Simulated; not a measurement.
## Charge state +1 of Ni_B in BP (F-43m)

One charge state (+1) of a substitutional impurity in BP (F-43m), run in a cell of 54 host atoms with 1 B taken out and 1 Ni put in.

Calculated with an electronic-structure code; plane-wave PAW DFT, r2SCAN; relaxation and single points of a defect supercell at fixed charge in a uniform background.

### 1. The structure

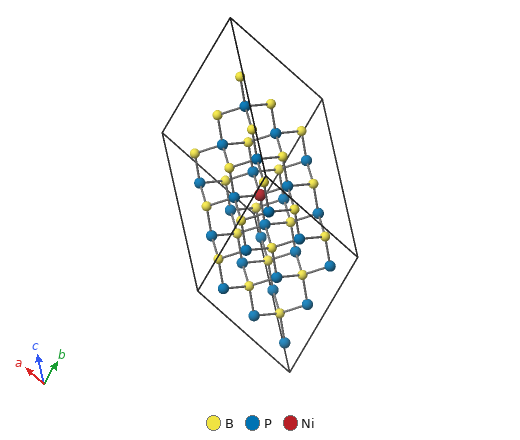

The starting structure, seen from a free direction (boron yellow, phosphorus blue, nickel red).

The cell holds 54 atoms: 26 B, 27 P and 1 Ni. Its edges and angles: a = 9.623 Å, b = 9.623 Å, c = 9.623 Å, α = 60.0°, β = 60.0°, γ = 60.0°. It derives from BP (space group F-43m). Nearest the centre at fractional (0.667, 0.333, 0.667): Ni47 at 0.00 Å, P22 at 1.96 Å, P40 at 1.96 Å, P24 at 1.96 Å, P28 at 1.96 Å, B41 at 3.21 Å, B35 at 3.21 Å, B29 at 3.21 Å. The cell carries charge +1.

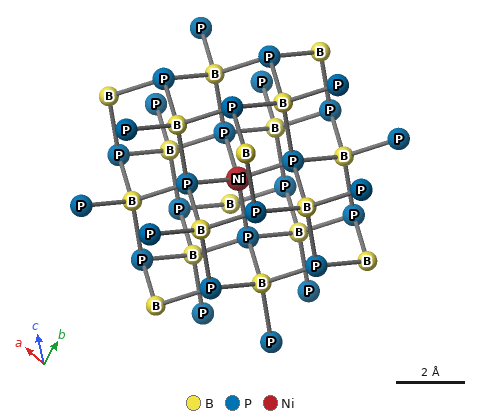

The atoms within 5 Å of the centre.

The host's dielectric constants go in as inputs: 9.31 for the electrons alone, 9.42 with the ions, computed on the host (DFPT, PBEsol, on the r2SCAN cell), and a cell off the functional's own equilibrium shifts the ionic part.

The cell's shortest repeat is 9.6 Å.

### 2. Geometry, r2SCAN

Random displacements of about 0.05 Å break the site symmetry at the start, so that the relaxation can reach a distorted minimum if there is one. Forces are taken on a 2×2×2 shifted mesh. The cell holds 1 electron fewer than the neutral one, with a uniform background that keeps it neutral on the whole.

Contents of qp1.relax/input.yaml:

```yaml
crystal:
  lattice:
    - [0.0, 6.80455623, 6.80455623]
    - [6.80455623, 0.0, 6.80455623]
    - [6.80455623, 6.80455623, 0.0]
  atoms:
    - { symbol: B, position: [0.0, 0.0, 0.0] }
    - { symbol: P, position: [0.25, 0.25, 0.25] }
    - { symbol: B, position: [0.0, 0.0, 0.33333333] }
    - { symbol: P, position: [0.25, 0.25, 0.58333333] }
    - { symbol: B, position: [0.0, 0.0, 0.66666667] }
    - { symbol: P, position: [0.25, 0.25, 0.91666667] }
    - { symbol: B, position: [0.0, 0.33333333, 0.0] }
    - { symbol: P, position: [0.25, 0.58333333, 0.25] }
    - { symbol: B, position: [0.0, 0.33333333, 0.33333333] }
    - { symbol: P, position: [0.25, 0.58333333, 0.58333333] }
    - { symbol: B, position: [0.0, 0.33333333, 0.66666667] }
    - { symbol: P, position: [0.25, 0.58333333, 0.91666667] }
    - { symbol: B, position: [0.0, 0.66666667, 0.0] }
    - { symbol: P, position: [0.25, 0.91666667, 0.25] }
    - { symbol: B, position: [0.0, 0.66666667, 0.33333333] }
    - { symbol: P, position: [0.25, 0.91666667, 0.58333333] }
    - { symbol: B, position: [0.0, 0.66666667, 0.66666667] }
    - { symbol: P, position: [0.25, 0.91666667, 0.91666667] }
    - { symbol: B, position: [0.33333333, 0.0, 0.0] }
    - { symbol: P, position: [0.58333333, 0.25, 0.25] }
    - { symbol: B, position: [0.33333333, 0.0, 0.33333333] }
    - { symbol: P, position: [0.58333333, 0.25, 0.58333333] }
    - { symbol: B, position: [0.33333333, 0.0, 0.66666667] }
    - { symbol: P, position: [0.58333333, 0.25, 0.91666667] }
    - { symbol: B, position: [0.33333333, 0.33333333, 0.0] }
    - { symbol: P, position: [0.58333333, 0.58333333, 0.25] }
    - { symbol: B, position: [0.33333333, 0.33333333, 0.33333333] }
    - { symbol: P, position: [0.58333333, 0.58333333, 0.58333333] }
    - { symbol: B, position: [0.33333333, 0.33333333, 0.66666667] }
    - { symbol: P, position: [0.58333333, 0.58333333, 0.91666667] }
    - { symbol: B, position: [0.33333333, 0.66666667, 0.0] }
    - { symbol: P, position: [0.58333333, 0.91666667, 0.25] }
    - { symbol: B, position: [0.33333333, 0.66666667, 0.33333333] }
    - { symbol: P, position: [0.58333333, 0.91666667, 0.58333333] }
    - { symbol: B, position: [0.33333333, 0.66666667, 0.66666667] }
    - { symbol: P, position: [0.58333333, 0.91666667, 0.91666667] }
    - { symbol: B, position: [0.66666667, 0.0, 0.0] }
    - { symbol: P, position: [0.91666667, 0.25, 0.25] }
    - { symbol: B, position: [0.66666667, 0.0, 0.33333333] }
    - { symbol: P, position: [0.91666667, 0.25, 0.58333333] }
    - { symbol: B, position: [0.66666667, 0.0, 0.66666667] }
    - { symbol: P, position: [0.91666667, 0.25, 0.91666667] }
    - { symbol: B, position: [0.66666667, 0.33333333, 0.0] }
    - { symbol: P, position: [0.91666667, 0.58333333, 0.25] }
    - { symbol: B, position: [0.66666667, 0.33333333, 0.33333333] }
    - { symbol: P, position: [0.91666667, 0.58333333, 0.58333333] }
    - { symbol: Ni, position: [0.66666667, 0.33333333, 0.66666667] }
    - { symbol: P, position: [0.91666667, 0.58333333, 0.91666667] }
    - { symbol: B, position: [0.66666667, 0.66666667, 0.0] }
    - { symbol: P, position: [0.91666667, 0.91666667, 0.25] }
    - { symbol: B, position: [0.66666667, 0.66666667, 0.33333333] }
    - { symbol: P, position: [0.91666667, 0.91666667, 0.58333333] }
    - { symbol: B, position: [0.66666667, 0.66666667, 0.66666667] }
    - { symbol: P, position: [0.91666667, 0.91666667, 0.91666667] }
  host:
    repeats: [3, 3, 3]
    atoms:
      - { symbol: B, position: [0.0, 0.0, 0.0] }
      - { symbol: P, position: [0.75, 0.75, 0.75] }
total_charge: 1
basis:
  ecutwfc: 500
  xc_grid: 2
hamiltonian:
  xc: r2scan
  pseudopotentials: { kind: paw, paw: { folder: soft_1 } }
kpoints:
  mp_grid: { grid: [2, 2, 2], shift: [0.5, 0.5, 0.5] }
scf:
  occupations: { method: fixed }
  max_iter: 100
output:
  forces: true
  charged_corrections:
    epsilon: 9.31
    static_epsilon: 9.42
    defect_position: [0.666667, 0.333333, 0.666667]
relax:
  f_tol: 0.02
  max_steps: 80
  random_displacement: { amplitude: 0.05, seed: 7708 }
checkpoint:
  write: "../qp1.relax.run"
  compress: false
  write_wavefunctions: true
  write_every: 100000
```

Launch:

```console
dft run input.yaml --threads 4 --pin off --max-ram 7536MiB --backend cpu --events-out ev --progress --plain --runs-dir out
```

Numbers of over 12 decimals in the logs are rounded to 6 here.

The log of the run:

```text
[... repeated set-up lines and file paths are left out, and long positions are rounded to six places ...]
Engine: dft, aarch64-unknown-linux-gnu
Pseudopotentials: kind: paw
Pseudopotential: B, paw, valence charge 3, recommended cutoff 500 eV (meta_gga), soft_1/B.paw
Pseudopotential: P, paw, valence charge 5, recommended cutoff 500 eV (meta_gga), soft_1/P.paw
Pseudopotential: Ni, paw, valence charge 18, recommended cutoff 500 eV (meta_gga), soft_1/Ni.paw
Functional definition: r2SCAN
  parameter k0 = 0.174
  parameter k1 = 0.065
  parameter a1 = 4.9479
  exchange = r2scan_x(k0 = k0, k1 = k1, a1 = a1)
  correlation = r2scan_c
Crystal: 54 atoms, lattice volume = 630.129 Å³
Basis set: ecut = 500 eV, 16049 PW (Γ), exchange–correlation on 144×144×144 points (8 copies of the dense FFT grid, shifted against one another)
Bands: 169, of which v1, the nominal top of the filled ones, is band 115 counted from 1 (114 counted from 0)
Symmetry: 1 space group operations
k-points: 4 of 8 (time reversal used)
Non-local potential: B, projectors of the file, l = 0: 2, l = 1: 2, l = 2: 1
Non-local potential: P, projectors of the file, l = 0: 2, l = 1: 2, l = 2: 1
Non-local potential: Ni, projectors of the file, l = 0: 3, l = 1: 2, l = 2: 3, l = 3: 1
PAW form: soft (Blöchl's): semilocal exchange-correlation on the pseudo side does not see the compensation charge
PAW frozen core: B, regenerated for the run's functional (the file was generated under x = pbe(κ = 0.804, μ = 0.219515), c = pbe(β = 0.066725))
PAW frozen core: P, regenerated for the run's functional (the file was generated under x = pbe(κ = 0.804, μ = 0.219515), c = pbe(β = 0.066725))
PAW frozen core: Ni, regenerated for the run's functional (the file was generated under x = pbe(κ = 0.804, μ = 0.219515), c = pbe(β = 0.066725))
PAW one-centre angular grid: B, 302 points (default); XC on 223 of its mesh's 2233 points in the sphere
PAW one-centre angular grid: P, 302 points (default); XC on 160 Gauss nodes
PAW one-centre angular grid: Ni, 590 points (default); XC on 160 Gauss nodes
Initial density: superposition of atomic densities (chi_scale 0.1, normalization cell, long waves kept (reshape's long-wave potential 0.09 eV rms))
Initial wavefunctions: pseudopotential atomic-orbital guess
Functional: x = r2scan, c = r2scan; τ floored in thin density (d = 2e-4 eV/Å³)
SCF iter   1: F=—  HF=-30459.859771 eV  |F-HF|=—  |Δ(HF+E_count)|=         —  Δρ=1.12e-1  dr2=8.67e1  dr2_τ=5.39e0  ethr=3.10e-3  ⟨swp⟩=5.0  Hψ=2508  notcnv=0  defer=201
preconditioner: auto → Resta (q_TF=auto, 2.306 Å⁻¹)  ε∞=4.6  [insulator: Δε(μ)=0.121 eV  Ē_g=11.667 eV  n_scr=136 (ndim 8)  ℏωp=22.0 eV  f_vac=0.000  ε∞_Penn≈4.6]
SCF iter   2: F=—  HF=-30457.364112 eV  |F-HF|=—  |Δ(HF+E_count)|=    2.50e0  Δρ=1.94e-1  dr2=1.92e2  dr2_τ=9.02e-1  ethr=3.10e-3  ⟨swp⟩=6.0  Hψ=1641  notcnv=0  defer=201  recentre
SCF iter   3: F=—  HF=-30451.720511 eV  |F-HF|=—  |Δ(HF+E_count)|=    5.64e0  Δρ=8.89e-2  dr2=5.01e1  dr2_τ=2.29e-1  ethr=3.10e-3  ⟨swp⟩=4.0  Hψ=1890  notcnv=0  defer=205
SCF iter   4: F=—  HF=-30445.502246 eV  |F-HF|=—  |Δ(HF+E_count)|=    6.22e0  Δρ=3.59e-2  dr2=8.83e0  dr2_τ=7.96e-2  ethr=3.10e-3  ⟨swp⟩=4.0  Hψ=1198  notcnv=0  defer=203
SCF iter   5: F=—  HF=-30445.063386 eV  |F-HF|=—  |Δ(HF+E_count)|=   4.39e-1  Δρ=4.31e-2  dr2=1.01e1  dr2_τ=1.67e-1  ethr=3.10e-3  ⟨swp⟩=4.0  Hψ=1009  notcnv=0  defer=208
SCF iter   6: F=—  HF=-30444.778633 eV  |F-HF|=—  |Δ(HF+E_count)|=   2.85e-1  Δρ=2.95e-2  dr2=4.94e0  dr2_τ=7.31e-2  ethr=3.10e-3  ⟨swp⟩=2.0  Hψ=500  notcnv=0  defer=204
SCF iter   7: F=—  HF=-30444.489841 eV  |F-HF|=—  |Δ(HF+E_count)|=   2.89e-1  Δρ=1.27e-2  dr2=9.04e-1  dr2_τ=9.35e-3  ethr=2.15e-3  ⟨swp⟩=2.2  Hψ=558  notcnv=0  defer=191
SCF iter   8: F=—  HF=-30444.420118 eV  |F-HF|=—  |Δ(HF+E_count)|=   6.97e-2  Δρ=1.76e-3  dr2=2.11e-2  dr2_τ=3.40e-4  ethr=3.93e-4  ⟨swp⟩=2.2  Hψ=686  notcnv=0  defer=208
SCF iter   9: F=—  HF=-30444.419837 eV  |F-HF|=—  |Δ(HF+E_count)|=   2.82e-4  Δρ=3.23e-4  dr2=7.16e-4  dr2_τ=9.23e-6  ethr=9.16e-6  ⟨swp⟩=3.0  Hψ=732  notcnv=0  defer=208
SCF iter  10: F=—  HF=-30444.419639 eV  |F-HF|=—  |Δ(HF+E_count)|=   1.98e-4  Δρ=1.95e-4  dr2=2.07e-4  dr2_τ=1.51e-6  ethr=3.11e-7  ⟨swp⟩=2.0  Hψ=895  notcnv=0  defer=208
SCF iter  11: F=-30444.419623 eV  HF=-30444.419627 eV  |F-HF|=4.06e-6  |Δ(HF+E_count)|=   1.21e-5  Δρ=3.29e-5  dr2=5.73e-6  dr2_τ=6.14e-8  ethr=4.35e-9  ⟨swp⟩=4.2  Hψ=2637  notcnv=0
SCF 1 converged in 11 iterations: F = -30444.419623 eV  dr2 = 5.73e-6
  greatest PAW one-centre occupation: 1.001 electrons in one spin orbital (limit 2), on the Ni atom at site 46 (counted from 0), in its partial waves of l = 0
relax step   1: F+E_penalty+E_count = -30444.41962280 eV  Δ(F+E_penalty+E_count) = +0.000e0 eV  max|allowed force component| = 2.663e0 eV/Å  Δτ_max = 0.0000 Å  (11 SCF iters, dr2 threshold 1.00e-5 eV, accepted)
[... the SCF cycles and remarks between the steps are left out from here to the last step ...]
relax step   2: F+E_penalty+E_count = -30446.18078893 eV  Δ(F+E_penalty+E_count) = -1.761e0 eV  max|allowed force component| = 9.074e-1 eV/Å  Δτ_max = 0.1307 Å  (7 SCF iters, dr2 threshold 1.00e-4 eV, accepted)
relax step   3: F+E_penalty+E_count = -30446.47495081 eV  Δ(F+E_penalty+E_count) = -2.942e-1 eV  max|allowed force component| = 7.235e-1 eV/Å  Δτ_max = 0.1519 Å  (7 SCF iters, dr2 threshold 5.15e-5 eV, accepted)
relax step   4: F+E_penalty+E_count = -30446.55295476 eV  Δ(F+E_penalty+E_count) = -7.800e-2 eV  max|allowed force component| = 1.376e-1 eV/Å  Δτ_max = 0.1516 Å  (7 SCF iters, dr2 threshold 6.08e-5 eV, accepted)
relax step   5: F+E_penalty+E_count = -30446.55717615 eV  Δ(F+E_penalty+E_count) = -4.221e-3 eV  max|allowed force component| = 5.185e-2 eV/Å  Δτ_max = 0.0365 Å  (6 SCF iters, dr2 threshold 1.18e-6 eV, accepted)
SCF iter   1: F=—  HF=-30446.555725 eV  |F-HF|=—  |Δ(HF+E_count)|=         —  Δρ=4.01e-4  dr2=8.89e-4  dr2_τ=5.84e-3  ethr=5.73e-6  ⟨swp⟩=6.0  Hψ=1368  notcnv=0  defer=208
SCF iter   2: F=—  HF=-30446.558157 eV  |F-HF|=—  |Δ(HF+E_count)|=   2.43e-3  Δρ=2.07e-4  dr2=1.11e-4  dr2_τ=4.23e-6  ethr=3.87e-7  ⟨swp⟩=2.2  Hψ=1177  notcnv=0  defer=208
SCF iter   3: F=—  HF=-30446.558164 eV  |F-HF|=—  |Δ(HF+E_count)|=   6.53e-6  Δρ=6.85e-5  dr2=1.56e-5  dr2_τ=1.27e-6  ethr=4.81e-8  ⟨swp⟩=2.0  Hψ=949  notcnv=0  defer=208
SCF iter   4: F=—  HF=-30446.557968 eV  |F-HF|=—  |Δ(HF+E_count)|=   1.96e-4  Δρ=1.32e-4  dr2=8.67e-5  dr2_τ=2.99e-7  ethr=6.80e-9  ⟨swp⟩=3.0  Hψ=953  notcnv=0  defer=208  recentre
SCF iter   5: F=—  HF=-30446.557962 eV  |F-HF|=—  |Δ(HF+E_count)|=   6.43e-6  Δρ=3.82e-5  dr2=6.67e-6  dr2_τ=7.43e-8  ethr=6.80e-9  ⟨swp⟩=3.0  Hψ=953  notcnv=0  defer=208
SCF iter   6: F=-30446.557962 eV  HF=-30446.557962 eV  |F-HF|=2.93e-8  |Δ(HF+E_count)|=   1.96e-7  Δρ=3.16e-6  dr2=4.85e-8  dr2_τ=2.14e-9  ethr=4.35e-11  ⟨swp⟩=5.0  Hψ=2647  notcnv=0
SCF 6 converged in 6 iterations: F = -30446.557962 eV  dr2 = 4.85e-8
relax step   6: F+E_penalty+E_count = -30446.55796162 eV  Δ(F+E_penalty+E_count) = -7.855e-4 eV  max|allowed force component| = 4.559e-3 eV/Å  Δτ_max = 0.0075 Å  (6 SCF iters, accepted)
NSCF: frozen V_eff on 4 k-points
the band table was solved once a step of the walk had ended and its energy, with any forces and stress, was formed, with the checks that follow a solve (3880 applications of the Hamiltonian). They found nothing against the state; [...]
iter 1 solved again at ethr=2.10e-11 eV; its pass at ethr=3.10e-3 eV (dr2=4.83e-8 eV) is discarded
SCF iter   1: F=—  HF=-30446.557962 eV  |F-HF|=—  |Δ(HF+E_count)|=         —  Δρ=3.16e-6  dr2=4.85e-8  dr2_τ=2.14e-9  ethr=2.10e-11  ⟨swp⟩=1.0  Hψ=1888  notcnv=0
SCF iter   2: F=-30446.557962 eV  HF=-30446.557962 eV  |F-HF|=1.70e-9  |Δ(HF+E_count)|=   2.61e-8  Δρ=2.67e-6  dr2=3.44e-8  dr2_τ=6.04e-10  ethr=2.10e-11  ⟨swp⟩=4.0  Hψ=1766  notcnv=0
SCF 7 converged in 2 iterations: F = -30446.557962 eV  dr2 = 3.44e-8
NSCF: frozen V_eff on 4 k-points
the band table was solved once a step of the walk had ended and its energy, with any forces and stress, was formed, with the checks that follow a solve (2595 applications of the Hamiltonian). They found nothing against the state; [...]
SCF converged after 2 iterations
Free energy (F): -30446.557962 eV
Harris-Foulkes:  -30446.557962 eV  (|F-HF|=1.70e-9)
Internal energy: -30446.557962 eV  (E = F + TS)
E sigma→0 (E₀):  -30446.557962 eV
Fermi energy:    9.689929 eV
--- Per-component energies (eV) ---
  E_band       = 62.651487
  E_kinetic    = 3541.265162
  E_local      = -7059.891062  (includes V_loc(G=0)·N_el)
  E_nonlocal   = 926.926705
  E_hartree    = 3234.859258
  E_xc         = -2809.479487
  E_vxc        = -3051.153867  (∫ρ·V_xc dr)
  E_paw        = -19023.075958  (= ΣΔE_a)
  E_vpaw       = -906.432272  (= ΣTr[D̂ρ^β])
  E_aug_tail   = 0.000494  (compensation charges beyond the density's cutoff)
  E_vtau       = 142.204298  (kinetic-family band-sum trace: ∫τ·v_τ [+ j·A + Jᵃ·Aᵃ] dr)
  E_ewald      = -9253.930768
  E_core_change = -3.232306  (= ΣΔE_core)
  E_smearing   = -0.000000  (= −TS)
  E_closure    = 0.000000  (closes the sum)
  E_deformation_potential = 16.502021  (in the stress; not in F)
  Σ components = -30446.557962   (vs F -30446.557962, Δ=0.00e0)
--- Forces (eV/Å), atoms counted from 1 ---
  atom   1  B     -0.00125801    -0.00097779    -0.00045996
  atom   2  P     -0.00171602     0.00034359    -0.00225680
  [... 19 atoms left out ...]
  atom  22  P      0.00155424    -0.00149964     0.00062877
  [... 1 atom left out ...]
  atom  24  P      0.00024936    -0.00140032    -0.00249699
  atom  25  B     -0.00091095    -0.00132934     0.00128828
  [... 2 atoms left out ...]
  atom  28  P     -0.00449825    -0.00074307    -0.00296473
  atom  29  B     -0.00227162    -0.00090190    -0.00053364
  [... 5 atoms left out ...]
  atom  35  B     -0.00144530     0.00224299    -0.00110102
  [... 4 atoms left out ...]
  atom  40  P     -0.00060220    -0.00232143     0.00128299
  atom  41  B     -0.00076400     0.00107728    -0.00022306
  [... 3 atoms left out ...]
  atom  45  B     -0.00023540     0.00007307    -0.00082576
  [... 1 atom left out ...]
  atom  47  Ni    -0.00150660    -0.00224070    -0.00208604
  [... 7 atoms left out ...]
  max |Σ_I F_I| component: 3.97e-3 eV/Å
--- Charged-cell corrections in eV (Makov–Payne, q = +1.000 e, ε = 9.420) ---
  F (periodic)     = -30446.557962  (uncorrected; the corrections below are reported, never added to it)
  E_corr1          = +0.257494  (monopole, q²α_M/2εL)
  F Makov-Payne    = -30446.300467  (F + E_corr1; no measured alignment; for a localised charge, not one spread in a band: unchecked)
  no potential alignment in this run, which stands beside a crystal: run the host's input off dft write-host-input, and read the two finished runs by dft place-levels (neither reads a slab, a wire or a sheet, whose cell leaves a vacuum)
--- Band table (eV) ---
  k-point 0: bands = ["-98.0151", "-56.9600", "-56.9100", "-56.9096", [... 161 left out ...] "15.7241", "15.7241", "15.7456", "16.0505"]
  k-point 1: bands = ["-98.0151", "-56.9600", "-56.9100", "-56.9096", [... 161 left out ...] "15.6915", "15.8181", "15.8194", "16.0431"]
  [... further k-points left out ...]
--- Relaxed structure (6 steps of the walk, 6 accepted, 0 SCFs on fresh bases) ---
  F+E_penalty+E_count = -30446.55796162 eV   max|allowed force component| = 4.559e-3 eV/Å
  atoms:
    - { symbol: B, position: [0.000530, -0.000794, -0.000173] }
    - { symbol: P, position: [0.251337, 0.248641, 0.250611] }
    [... 19 atoms left out ...]
    - { symbol: P, position: [0.578802, 0.244395, 0.578062] }
    [... 1 atom left out ...]
    - { symbol: P, position: [0.576479, 0.242097, 0.936580] }
    - { symbol: B, position: [0.330901, 0.333577, 0.000687] }
    [... 2 atoms left out ...]
    - { symbol: P, position: [0.576411, 0.603048, 0.575742] }
    - { symbol: B, position: [0.332236, 0.333646, 0.667305] }
    [... 5 atoms left out ...]
    - { symbol: B, position: [0.330855, 0.667063, 0.667243] }
    [... 4 atoms left out ...]
    - { symbol: P, position: [0.937333, 0.242047, 0.575760] }
    - { symbol: B, position: [0.668017, -0.002139, 0.667300] }
    [... 3 atoms left out ...]
    - { symbol: B, position: [0.668019, 0.333644, 0.331505] }
    [... 1 atom left out ...]
    - { symbol: Ni, position: [0.668895, 0.334594, 0.668138] }
    [... 7 atoms left out ...]
```

Wall time 3.6 min (4 threads of Arm Neoverse V1, shared host); peak memory 3.1 GiB; 14 min of CPU time.

The steps of the relaxation:

| step | energy less that of the first step (eV) | largest force component (eV/Å) |
| --- | --- | --- |
| 1 | 0.0000 | 2.6626 |
| 2 | -1.7612 | 0.9074 |
| 3 | -2.0553 | 0.7235 |
| 4 | -2.1333 | 0.1376 |
| 5 | -2.1376 | 0.0519 |
| 6 | -2.1383 | 0.0046 |

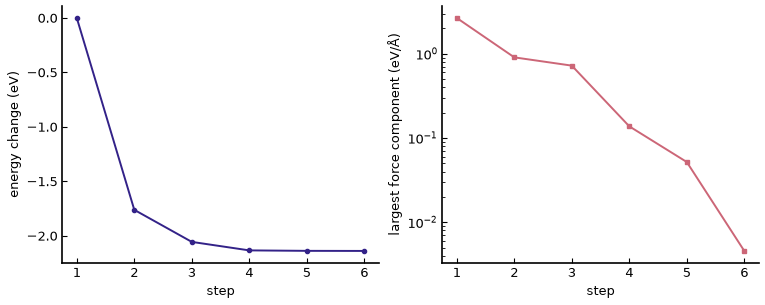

Energy and largest force along the relaxation.

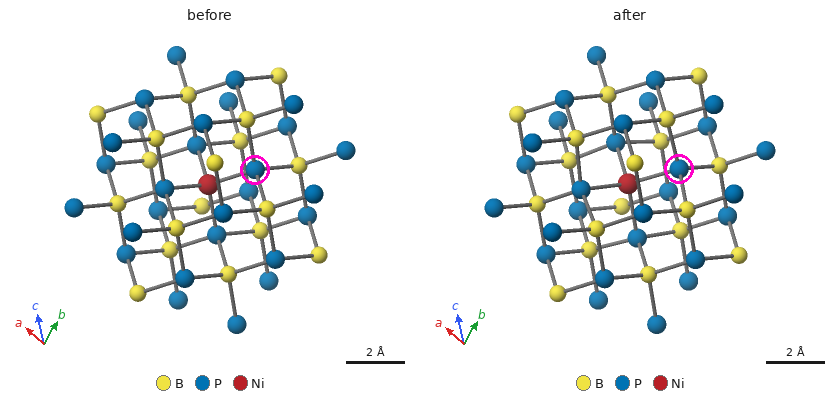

Before and after: the atoms that start within 5 Å of the centre. P28, which moves most, is ringed if it is among them.

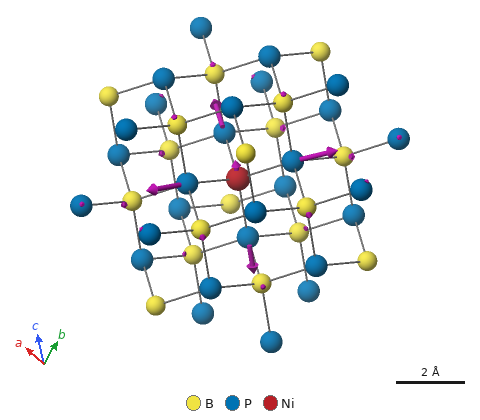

Displacements in the relaxation from the typed sites near the centre, exaggerated, the mean shift taken out; the longest in the cell stands for 0.16 Å.

The atoms that moved most (Å, from the sites as typed, ahead of the random displacement, the mean shift of all atoms taken out):

| atom | dx | dy | dz | length |
| --- | --- | --- | --- | --- |
| P28 | 0.087 | -0.101 | 0.087 | 0.159 |
| P40 | -0.101 | 0.087 | 0.087 | 0.159 |
| P24 | 0.087 | 0.087 | -0.100 | 0.158 |
| P22 | -0.069 | -0.069 | -0.069 | 0.119 |
| Ni47 | 0.024 | 0.023 | 0.024 | 0.041 |
| B35 | 0.012 | -0.015 | -0.014 | 0.024 |
| B5 | -0.015 | 0.012 | -0.014 | 0.024 |
| B51 | -0.014 | -0.015 | 0.011 | 0.023 |

The largest force component ends at 0.0046 eV/Å, within the tolerance of 0.02 eV/Å. The energy fell by 2.14 eV, counted from the randomly displaced start.

Neighbours of Ni47 at the end:

| atom | distance (Å) |
| --- | --- |
| P40 | 2.110 |
| P24 | 2.110 |
| P28 | 2.110 |
| P22 | 2.124 |
| B53 | 3.191 |
| B11 | 3.191 |
| B43 | 3.192 |
| B51 | 3.226 |
| B9 | 3.226 |
| B35 | 3.227 |
| B25 | 3.227 |
| B37 | 3.227 |
| B5 | 3.227 |
| B45 | 3.248 |
| B29 | 3.248 |
| B41 | 3.249 |

(Part 1 of 2 ends here.)

[Logs are printed without paths, hosts, clocks, repeated set-up lines and the standing remarks that a program may print on its own settings, such as how far it seeks lower states.]

[Hosts, paths, dates, database ids (printed as entryN), source tags and the programs' standing remarks are cut or masked in the printed files.]

[A defect's name tells the site on which it was built; relaxed atoms can leave that site.]

[For some hosts the program warned that the k-mesh of the response run may be too coarse for force constants and the static dielectric constant; such warnings are not shown here.]
